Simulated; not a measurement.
# How Ag expands on heating

Silver (Ag), cubic, space group Fm3̄m (No. 225), with a = 4.002 Å. Computed with LDA phonons from the program in the quasi-harmonic approximation.

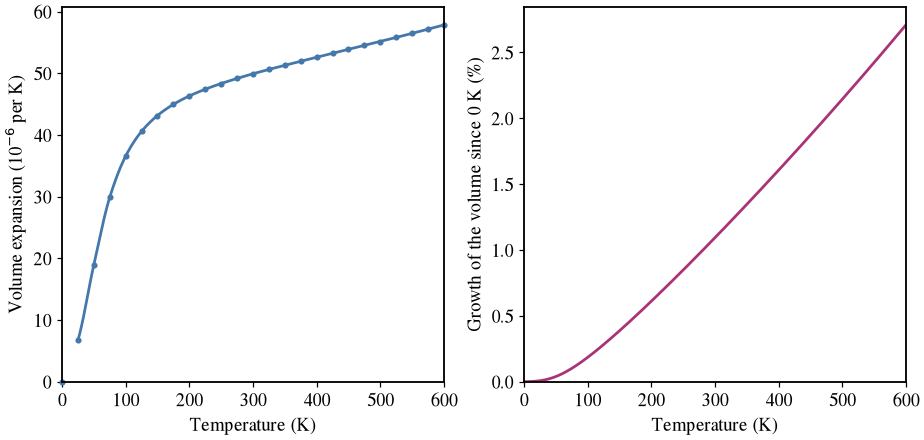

At 300 K the volume grows by 49.9 × 10⁻⁶ per kelvin, which is 16.6 × 10⁻⁶ for a length. From 0 to 600 K the volume grows by 2.71 % in all. These are quasi-harmonic values: phonons at several volumes, no other anharmonic effects.

Run time: 93 s on 8 threads of Arm Neoverse V1, shared host (DFPT phonons, LDA, Ag, 1 atom, k-mesh 20×20×20, cutoff 420 eV, q-mesh 4×4×4).
